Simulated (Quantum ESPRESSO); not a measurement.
# Monolayer GaS, strain +4 %: surface electronic structure, part 4 of 4

Aim: the bands that angle-resolved photoemission would see on monolayer GaS, strain +4 %, and the vacuum level.

Quantum ESPRESSO 7.5; DFT, PBEsol, plane waves, ultrasoft GBRV pseudopotentials, scalar-relativistic.

So far, gap on the k-mesh (eV): step 3 (relaxing the atoms) 1.59; step 4 (self-consistent run) 1.58.

## 6. Bands by layer

The bands are solved at chosen points on the fixed potential, and their plane-wave coefficients give each state's share by layer.

bands.in reads:

```
&control
  calculation = 'bands'
  prefix = 'pes'
  outdir = './tmp'
  pseudo_dir = './pp'
  verbosity = 'high'
/
&system
  ibrav = 0
  nat = 4
  ntyp = 2
  ecutwfc = 40.0
  ecutrho = 200.0
  occupations = 'smearing'
  nbnd = 33
  smearing = 'fd'
  degauss = 0.00147
/
&electrons
  conv_thr = 2.4e-08
  mixing_beta = 0.3
  electron_maxstep = 120
  mixing_mode = 'local-TF'
  diago_full_acc = .true.
/
ATOMIC_SPECIES
S 32.0600 s_pbesol_v1.4.uspp.F.UPF
Ga 69.7230 ga_pbesol_v1.4.uspp.F.UPF
CELL_PARAMETERS angstrom
 3.728400040 0.000000000 0.000000000
 -1.864200020 3.228887650 0.000000000
 0.000000000 0.000000000 19.649999270
ATOMIC_POSITIONS crystal
S 0.666666670 0.333333330 0.612748830
Ga 0.333333330 0.666666670 0.561840490
Ga 0.333333330 0.666666670 0.438159510
S 0.666666670 0.333333330 0.387251170
K_POINTS crystal
48
 0.33333333 0.33333333 0.00000000 1
 0.31666667 0.31666667 0.00000000 1
 0.30000000 0.30000000 0.00000000 1
 0.28333333 0.28333333 0.00000000 1
 0.26666667 0.26666667 0.00000000 1
 0.25000000 0.25000000 0.00000000 1
 ! [... 40 more points ...]
 0.36666667 0.26666667 0.00000000 1
 0.35000000 0.30000000 0.00000000 1
```

Run with:

```
$ OMP_NUM_THREADS=1 mpirun -n 4 pw.x -nk 4 -in bands.in > bands.out
```

The log of the run:

```text
[banner, memory and clock lines left out]
Program PWSCF v.7.5 starts

          URL

     Atomic positions and unit cell read from directory:
     ./tmp/pes.save/

     Message from routine setup:
     using ibrav=0 with symmetry is DISCOURAGED, use correct ibrav instead

     G-vector sticks info

     bravais-lattice index     =            0
     lattice parameter (alat)  =       7.0457  a.u.
     unit-cell volume          =    1596.3737 (a.u.)^3
     number of atoms/cell      =            4
     number of atomic types    =            2
     number of electrons       =        50.00
     number of Kohn-Sham states=           33
     kinetic-energy cutoff     =      40.0000  Ry
     charge density cutoff     =     200.0000  Ry
     Exchange-correlation= SLA  PW   PSX  PSC
                           (   1   4  10   8   0   0   0)

     celldm(1)=   7.045655  celldm(2)=   0.000000  celldm(3)=   0.000000
     celldm(4)=   0.000000  celldm(5)=   0.000000  celldm(6)=   0.000000

     crystal axes: (cart. coord. in units of alat)
               a(1) = (   1.000000   0.000000   0.000000 )
               a(2) = (  -0.500000   0.866025   0.000000 )
               a(3) = (   0.000000   0.000000   5.270357 )

     reciprocal axes: (cart. coord. in units 2 pi/alat)
               b(1) = (  1.000000  0.577351 -0.000000 )
               b(2) = (  0.000000  1.154701  0.000000 )
               b(3) = (  0.000000 -0.000000  0.189740 )

     PseudoPot. # 1 for S  read from file:
     ./pp/s_pbesol_v1.4.uspp.F.UPF
     Pseudo is Ultrasoft + core correction, Zval =  6.0
     Generated by new atomic code, or converted to UPF format
     Using radial grid of  907 points,  6 beta functions with:
                l(1) =   0
                l(2) =   0
                l(3) =   1
                l(4) =   1
                l(5) =   2
                l(6) =   2
     Q(r) pseudized with  8 coefficients,  rinner =    1.300   1.300   1.300
                                                       1.300   1.300

     PseudoPot. # 2 for Ga read from file:
     ./pp/ga_pbesol_v1.4.uspp.F.UPF
     Pseudo is Ultrasoft + core correction, Zval = 19.0
     Generated by new atomic code, or converted to UPF format
     Using radial grid of  871 points,  6 beta functions with:
                l(1) =   0
                l(2) =   0
                l(3) =   1
                l(4) =   1
                l(5) =   2
                l(6) =   2
     Q(r) pseudized with  8 coefficients,  rinner =    1.250   1.250   1.250
                                                       1.250   1.250

     atomic species   valence    mass     pseudopotential
     S                 6.00    32.06000     S ( 1.00)
     Ga               19.00    69.72300     Ga( 1.00)

     12 Sym. Ops. (no inversion) found

                                    s                        frac. trans.

      isym =  1     identity

 cryst.   s( 1) = (     1          0          0      )
                  (     0          1          0      )
                  (     0          0          1      )

 cart.    s( 1) = (  1.0000000  0.0000000  0.0000000 )
                  (  0.0000000  1.0000000  0.0000000 )
                  (  0.0000000  0.0000000  1.0000000 )

      isym =  2     180 deg rotation - cart. axis [0,1,0]

 cryst.   s( 2) = (    -1          0          0      )
                  (     1          1          0      )
                  (     0          0         -1      )

 cart.    s( 2) = ( -1.0000000  0.0000000  0.0000000 )
                  (  0.0000000  1.0000000  0.0000000 )
                  (  0.0000000  0.0000000 -1.0000000 )

      isym =  3     120 deg rotation - cryst. axis [0,0,1]

 cryst.   s( 3) = (     0          1          0      )
                  (    -1         -1          0      )
                  (     0          0          1      )

 cart.    s( 3) = ( -0.5000000 -0.8660258  0.0000000 )
                  (  0.8660250 -0.5000000  0.0000000 )
                  (  0.0000000  0.0000000  1.0000000 )

      isym =  4     120 deg rotation - cryst. axis [0,0,-1]

 cryst.   s( 4) = (    -1         -1          0      )
                  (     1          0          0      )
                  (     0          0          1      )

 cart.    s( 4) = ( -0.5000000  0.8660258  0.0000000 )
                  ( -0.8660250 -0.5000000  0.0000000 )
                  (  0.0000000  0.0000000  1.0000000 )

      isym =  5     180 deg rotation - cryst. axis [1,-1,0]

 cryst.   s( 5) = (     0         -1          0      )
[...]
cart.    s( 5) = (  0.5000000 -0.8660258  0.0000000 )
[...]
isym =  6     180 deg rotation - cryst. axis [2,1,0]

 cryst.   s( 6) = (     1          1          0      )
[...]
cart.    s( 6) = (  0.5000000  0.8660258  0.0000000 )
[...]
isym =  7     inv. 180 deg rotation - cart. axis [0,0,1]

 cryst.   s( 7) = (     1          0          0      )
[...]
cart.    s( 7) = (  1.0000000  0.0000000  0.0000000 )
[...]
isym =  8     inv. 180 deg rotation - cart. axis [1,0,0]

 cryst.   s( 8) = (    -1          0          0      )
[...]
cart.    s( 8) = ( -1.0000000  0.0000000  0.0000000 )
[...]
isym =  9     inv.  60 deg rotation - cryst. axis [0,0,1]

 cryst.   s( 9) = (    -1         -1          0      )
[...]
cart.    s( 9) = ( -0.5000000  0.8660258  0.0000000 )
[...]
isym = 10     inv.  60 deg rotation - cryst. axis [0,0,-1]

 cryst.   s(10) = (     0          1          0      )
[...]
cart.    s(10) = ( -0.5000000 -0.8660258  0.0000000 )
[...]
isym = 11     inv. 180 deg rotation - cryst. axis [0,1,0]

 cryst.   s(11) = (     1          1          0      )
                  (     0         -1          0      )
                  (     0          0          1      )

 cart.    s(11) = (  0.5000000  0.8660258  0.0000000 )
                  (  0.8660250 -0.5000000  0.0000000 )
                  (  0.0000000  0.0000000  1.0000000 )

      isym = 12     inv. 180 deg rotation - cryst. axis [1,1,0]

 cryst.   s(12) = (     0         -1          0      )
                  (    -1          0          0      )
                  (     0          0          1      )

 cart.    s(12) = (  0.5000000 -0.8660258  0.0000000 )
                  ( -0.8660250 -0.5000000  0.0000000 )
                  (  0.0000000  0.0000000  1.0000000 )

   Cartesian axes

     site n.     atom                  positions (alat units)
         1        S      tau(   1) = (   0.5000000   0.2886750   3.2294051  )
[...]
k(    2) = (   0.3166667   0.5484830   0.0000000), wk =   0.0416667
        k(    3) = (   0.3000000   0.5196155   0.0000000), wk =   0.0416667
        k(    4) = (   0.2833333   0.4907480   0.0000000), wk =   0.0416667
        k(    5) = (   0.2666667   0.4618804   0.0000000), wk =   0.0416667
        k(    6) = (   0.2500000   0.4330129   0.0000000), wk =   0.0416667
        k(    7) = (   0.2333333   0.4041454   0.0000000), wk =   0.0416667
        k(    8) = (   0.2166667   0.3752779   0.0000000), wk =   0.0416667
        k(    9) = (   0.2000000   0.3464103   0.0000000), wk =   0.0416667
        k(   10) = (   0.1833333   0.3175428   0.0000000), wk =   0.0416667
        k(   11) = (   0.1666667   0.2886753   0.0000000), wk =   0.0416667
        k(   12) = (   0.1500000   0.2598077   0.0000000), wk =   0.0416667
        k(   13) = (   0.1333333   0.2309402   0.0000000), wk =   0.0416667
        k(   14) = (   0.1166667   0.2020727   0.0000000), wk =   0.0416667
        k(   15) = (   0.1000000   0.1732052   0.0000000), wk =   0.0416667
        k(   16) = (   0.0833333   0.1443376   0.0000000), wk =   0.0416667
[...]
cryst. coord.
[...]
k(   41) = (   0.4666667   0.0666667   0.0000000), wk =   0.0416667
        k(   42) = (   0.4500000   0.1000000   0.0000000), wk =   0.0416667
        k(   43) = (   0.4333333   0.1333333   0.0000000), wk =   0.0416667
        k(   44) = (   0.4166667   0.1666667   0.0000000), wk =   0.0416667
        k(   45) = (   0.4000000   0.2000000   0.0000000), wk =   0.0416667
        k(   46) = (   0.3833333   0.2333333   0.0000000), wk =   0.0416667
        k(   47) = (   0.3666667   0.2666667   0.0000000), wk =   0.0416667
        k(   48) = (   0.3500000   0.3000000   0.0000000), wk =   0.0416667

     Dense  grid:    76115 G-vectors     FFT dimensions: (  32,  32, 180)

     Smooth grid:    54515 G-vectors     FFT dimensions: (  30,  30, 150)

     Dynamical RAM for                 wfc:       3.43 MB

     Dynamical RAM for     wfc (w. buffer):       3.43 MB

     Dynamical RAM for           str. fact:       2.32 MB

     Dynamical RAM for           local pot:       0.00 MB

     Dynamical RAM for          nlocal pot:       7.49 MB

     Dynamical RAM for                qrad:       2.27 MB

     Dynamical RAM for          rho,v,vnew:       7.70 MB

     Dynamical RAM for           G-vectors:       4.77 MB

     Dynamical RAM for          h,s,v(r/c):       0.20 MB

     Dynamical RAM for          <psi|beta>:       0.04 MB

     Dynamical RAM for                 psi:       6.87 MB

     Dynamical RAM for                hpsi:       6.87 MB

     Dynamical RAM for                spsi:       6.87 MB

     Dynamical RAM for      wfcinit/wfcrot:       6.89 MB

     Dynamical RAM for           addusdens:      55.46 MB

     The potential is recalculated from file :
     ./tmp/pes.save/charge-density

     negative rho (up, down):  3.520E-04 0.000E+00
     Starting wfcs are   32 randomized atomic wfcs +    1 random wfcs

     Band Structure Calculation
     Davidson diagonalization with overlap

     Computing kpt #:     1  of    12 on this pool

     Computing kpt #:     2  of    12 on this pool

     Computing kpt #:     3  of    12 on this pool

     Computing kpt #:     4  of    12 on this pool

     Computing kpt #:     5  of    12 on this pool

     Computing kpt #:     6  of    12 on this pool

     Computing kpt #:     7  of    12 on this pool

     Computing kpt #:     8  of    12 on this pool

     Computing kpt #:     9  of    12 on this pool
     c_bands:  1 eigenvalues not converged

     Computing kpt #:    10  of    12 on this pool

     Computing kpt #:    11  of    12 on this pool

     Computing kpt #:    12  of    12 on this pool

     ethr =  4.80E-11,  avg # of iterations = 56.5

     End of band structure calculation

          k = 0.3333 0.5774 0.0000 (  6879 PWs)   bands (ev):

   -95.1479 -95.1479 -95.1468 -95.1468 -95.1183 -95.1018 -16.0364 -15.9674
   -15.8974 -15.8164 -15.7413 -15.7083 -15.6971 -15.6038 -15.6014 -15.4657
   -13.1446 -13.0331  -8.3856  -7.3720  -5.8200  -5.3886  -3.8101  -3.0898
    -2.9489   1.2545   2.2403   3.4814   4.4748   4.8921   5.7784   6.5958
     6.8590

          k = 0.3167 0.5485 0.0000 (  6881 PWs)   bands (ev):

   -95.1479 -95.1479 -95.1469 -95.1468 -95.1183 -95.1019 -16.0362 -15.9671
   -15.8974 -15.8162 -15.7416 -15.7079 -15.6971 -15.6055 -15.5997 -15.4659
   -13.1536 -13.0407  -8.3824  -7.3697  -5.7936  -5.3615  -3.8410  -3.0956
    -2.9224   1.2709   2.2295   3.4669   4.4759   4.8327   5.7440   6.5877
     6.7054

          k = 0.3000 0.5196 0.0000 (  6863 PWs)   bands (ev):

   -95.1479 -95.1478 -95.1469 -95.1467 -95.1182 -95.1019 -16.0356 -15.9659
   -15.8974 -15.8155 -15.7425 -15.7072 -15.6973 -15.6079 -15.5973 -15.4665
   -13.1822 -13.0649  -8.3673  -7.3552  -5.7181  -5.2856  -3.9308  -3.1136
    -2.8435   1.3191   2.2044   3.4242   4.4757   4.6966   5.6961   6.4055
     6.5373

          k = 0.2833 0.4907 0.0000 (  6849 PWs)   bands (ev):

   -95.1479 -95.1479 -95.1467 -95.1465 -95.1181 -95.1019 -16.0344 -15.9637
   -15.8974 -15.8144 -15.7437 -15.7064 -15.6978 -15.6101 -15.5950 -15.4678
   -13.2322 -13.1073  -8.3325  -7.3182  -5.6006  -5.1701  -4.0620  -3.1450
    -2.7252   1.3941   2.1745   3.3570   4.4648   4.5333   5.6653   6.1089
     6.4347

          k = 0.2667 0.4619 0.0000 (  6863 PWs)   bands (ev):

[...]
6.2822

          k = 0.2500 0.4330 0.0000 (  6837 PWs)   bands (ev):

[...]
6.0985

          k = 0.2333 0.4041 0.0000 (  6829 PWs)   bands (ev):

[...]
6.1694

          k = 0.2167 0.3753 0.0000 (  6825 PWs)   bands (ev):

[...]
6.2367

          k = 0.2000 0.3464 0.0000 (  6825 PWs)   bands (ev):

[...]
6.0651

          k = 0.1833 0.3175 0.0000 (  6825 PWs)   bands (ev):

[...]
5.8068

          k = 0.1667 0.2887 0.0000 (  6803 PWs)   bands (ev):

[...]
5.5661

          k = 0.1500 0.2598 0.0000 (  6821 PWs)   bands (ev):

[...]
5.3536

          k = 0.1333 0.2309 0.0000 (  6809 PWs)   bands (ev):

[...]
5.1815

          k = 0.1167 0.2021 0.0000 (  6795 PWs)   bands (ev):

[...]
5.0868

          k = 0.1000 0.1732 0.0000 (  6779 PWs)   bands (ev):

[...]
5.0345

          k = 0.0833 0.1443 0.0000 (  6755 PWs)   bands (ev):

[...]
4.9234

[...]
k = 0.4667 0.3464 0.0000 (  6834 PWs)   bands (ev):

[...]
7.1741

          k = 0.4500 0.3753 0.0000 (  6841 PWs)   bands (ev):

[...]
7.2840

          k = 0.4333 0.4041 0.0000 (  6847 PWs)   bands (ev):

[...]
7.3681

          k = 0.4167 0.4330 0.0000 (  6849 PWs)   bands (ev):

[...]
7.2637

          k = 0.4000 0.4619 0.0000 (  6839 PWs)   bands (ev):

[...]
7.1156

          k = 0.3833 0.4907 0.0000 (  6857 PWs)   bands (ev):

[...]
6.9518

          k = 0.3667 0.5196 0.0000 (  6857 PWs)   bands (ev):

   -95.1479 -95.1478 -95.1469 -95.1467 -95.1182 -95.1018 -16.0362 -15.9665
   -15.8973 -15.8153 -15.7430 -15.7065 -15.6970 -15.6083 -15.5969 -15.4662
   -13.1730 -13.0573  -8.3880  -7.3808  -5.7094  -5.2708  -3.8981  -3.1087
    -2.8828   1.3099   2.1752   3.4250   4.4299   4.6092   5.5431   6.6783
     6.8196

          k = 0.3500 0.5485 0.0000 (  6871 PWs)   bands (ev):

   -95.1479 -95.1479 -95.1469 -95.1467 -95.1183 -95.1019 -16.0363 -15.9672
   -15.8974 -15.8161 -15.7417 -15.7078 -15.6971 -15.6056 -15.5996 -15.4659
   -13.1524 -13.0397  -8.3852  -7.3730  -5.7924  -5.3595  -3.8361  -3.0949
    -2.9281   1.2699   2.2257   3.4671   4.4716   4.8179   5.7122   6.6123
     6.7935

     XML data file, pseudopotentials, collected wavefunctions

                                        0.00s GPU  (     780 calls)
```

Elapsed: 46 s, on 4 MPI ranks of Arm Neoverse V2, shared host.

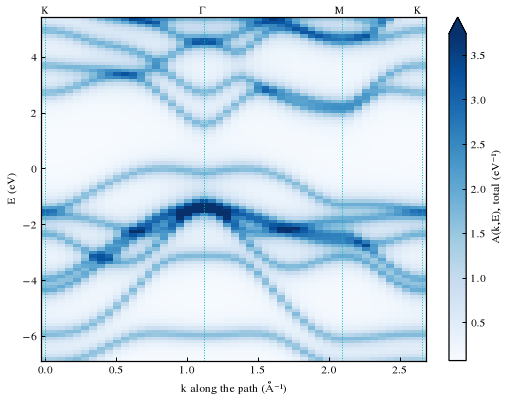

A(k,E), total over k along the path and E. Zero: valence-band maximum.

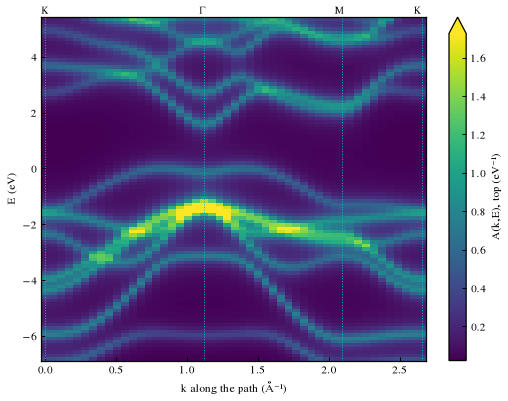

A(k,E), top over k along the path and E. Zero: valence-band maximum.

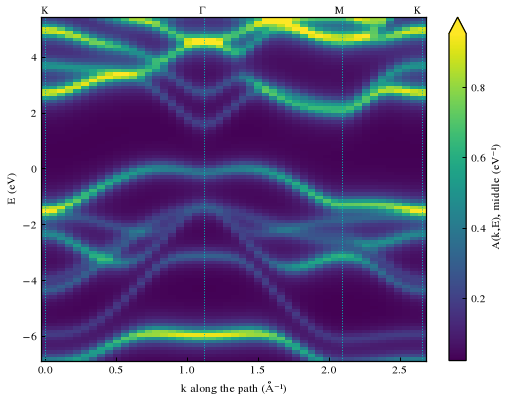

A(k,E), middle over k along the path and E. Zero: valence-band maximum.

Peaks of A(k,E) at the labelled points: for each region the eleven nearest the zero at most, each over 6 % of that point's highest, and the highest may be left out; weight and spread sum the levels within three half widths or 0.3 eV, so near peaks share levels. Peaks of the spectral function, the first 40 of 67 rows:

| point | weight on | E (eV) | A (1/eV) | weight near the peak | rms spread of levels (eV) |
| --- | --- | --- | --- | --- | --- |
| K | total | -5.92 | 1.707 | 1 | 0 |
| K | total | -4.36 | 1.952 | 2 | 0.216 |
| K | total | -3.96 | 1.955 | 2 | 0.216 |
| K | total | -2.36 | 1.844 | 1 | 0 |
| K | total | -1.58 | 2.961 | 2 | 0.07 |
| K | total | 2.7 | 1.691 | 1 | 0 |
| K | total | 3.68 | 1.724 | 1 | 0 |
| K | total | 4.94 | 1.741 | 1 | 0 |
| K | top | -5.92 | 0.759 | 0.45 | 0 |
| K | top | -4.36 | 0.827 | 0.878 | 0.215 |
| K | top | -3.96 | 0.88 | 0.878 | 0.215 |
| K | top | -2.36 | 0.698 | 0.38 | 0 |
| K | top | -1.6 | 1.025 | 0.675 | 0.067 |
| K | top | 2.7 | 0.38 | 0.217 | 0 |
| K | top | 3.68 | 0.605 | 0.359 | 0 |
| K | top | 4.94 | 0.403 | 0.218 | 0 |
| K | middle | -5.92 | 0.189 | 0.1 | 0 |
| K | middle | -4.36 | 0.298 | 0.244 | 0.203 |
| K | middle | -3.98 | 0.196 | 0.244 | 0.203 |
| K | middle | -2.36 | 0.448 | 0.24 | 0 |
| K | middle | -1.52 | 1.003 | 0.649 | 0.054 |
| K | middle | 2.7 | 0.931 | 0.566 | 0 |
| K | middle | 3.68 | 0.514 | 0.283 | 0 |
| K | middle | 4.92 | 0.935 | 0.564 | 0 |
| Γ | total | -5.98 | 1.616 | 1 | 0 |
| Γ | total | -3.12 | 1.695 | 1 | 0 |
| Γ | total | -1.38 | 5.868 | 4 | 0.064 |
| Γ | total | -0.16 | 1.809 | 1 | 0 |
| Γ | total | 1.58 | 1.722 | 1 | 0 |
| Γ | total | 2.72 | 1.73 | 1 | 0 |
| Γ | total | 4.54 | 3.395 | 2 | 0 |
| Γ | top | -5.98 | 0.345 | 0.21 | 0 |
| Γ | top | -3.12 | 0.696 | 0.408 | 0 |
| Γ | top | -1.38 | 2.784 | 1.903 | 0.064 |
| Γ | top | -0.16 | 0.707 | 0.382 | 0 |
| Γ | top | 1.58 | 0.757 | 0.442 | 0 |
| Γ | top | 2.72 | 0.733 | 0.426 | 0 |
| Γ | top | 4.54 | 1.082 | 0.631 | 0 |
| Γ | middle | -5.98 | 0.926 | 0.581 | 0 |
| Γ | middle | -3.14 | 0.303 | 0.184 | 0 |

States with weight above 0.08 nearest the zero at K of the zone, within the window kept, -7.1 to 5.5 eV (levels that the program groups as degenerate share a row):

| E (eV) | weight, total | weight, top | weight, middle |
| --- | --- | --- | --- |
| -6.94 | 1.00 | 0.34 | 0.33 |
| -5.92 | 1.00 | 0.45 | 0.10 |
| -4.37 | 1.00 | 0.42 | 0.16 |
| -3.94 | 1.00 | 0.46 | 0.08 |
| -2.36 | 1.00 | 0.38 | 0.24 |
| -1.64 | 1.00 | 0.44 | 0.12 |
| -1.50 | 1.00 | 0.23 | 0.53 |
| 2.71 | 1.00 | 0.22 | 0.57 |
| 3.69 | 1.00 | 0.36 | 0.28 |
| 4.93 | 1.00 | 0.22 | 0.56 |

States with weight above 0.08 nearest the zero at Γ of the zone, within the window kept, -7.1 to 5.5 eV (levels that the program groups as degenerate share a row):

| E (eV) | weight, total | weight, top | weight, middle |
| --- | --- | --- | --- |
| -5.97 | 1.00 | 0.21 | 0.58 |
| -3.13 | 1.00 | 0.41 | 0.18 |
| -1.44 | 2.00 | 0.94 | 0.12 |
| -1.31 | 2.00 | 0.96 | 0.07 |
| -0.15 | 1.00 | 0.38 | 0.24 |
| 1.58 | 1.00 | 0.44 | 0.12 |
| 2.72 | 1.00 | 0.43 | 0.15 |
| 4.55 | 2.00 | 0.63 | 0.74 |

States with weight above 0.08 nearest the zero at M of the zone, within the window kept, -7.1 to 5.5 eV (levels that the program groups as degenerate share a row):

| E (eV) | weight, total | weight, top | weight, middle |
| --- | --- | --- | --- |
| -6.11 | 1.00 | 0.45 | 0.10 |
| -3.16 | 1.00 | 0.32 | 0.37 |
| -2.63 | 1.00 | 0.45 | 0.10 |
| -2.37 | 1.00 | 0.47 | 0.06 |
| -1.86 | 1.00 | 0.43 | 0.13 |
| -1.29 | 1.00 | 0.29 | 0.43 |
| 2.06 | 1.00 | 0.33 | 0.35 |
| 2.29 | 1.00 | 0.42 | 0.16 |
| 4.55 | 1.00 | 0.36 | 0.28 |
| 4.72 | 1.00 | 0.33 | 0.34 |

## 7. Outcome

```
ionisation potential          : 6.02 eV
electron affinity (Kohn–Sham) : 4.44 eV
```

**Reading.** The valence top of monolayer GaS, strain +4 % lies 6.02 eV below the vacuum and the lowest empty level 4.44 eV. The gap on the path is indirect, from a point between K and Γ to Γ. The scalar-relativistic gap is 0.11 eV wider than in the crystal as given, the usual direction, since the bands that disperse along the stacking narrow in few sheets; relaxation of the sheet may add to it. The strain counts from the parent's lattice, not from this functional's own. The affinity uses the Kohn–Sham gap, which is too small, so the true affinity is lower and the true ionisation potential usually higher.

[Logs are printed without paths, hosts, clocks, repeated set-up lines and the standing remarks that a program may print on its own settings, such as how far it seeks lower states.]

[Hosts, paths, dates, database ids (printed as entryN), source tags and the programs' standing remarks are cut or masked in the printed files.]

[Maps of the electrostatic potential energy from the unnamed code leave out the sawtooth potential of an applied field or a dipole correction, so their vacuum need not be flat; work functions include it.]
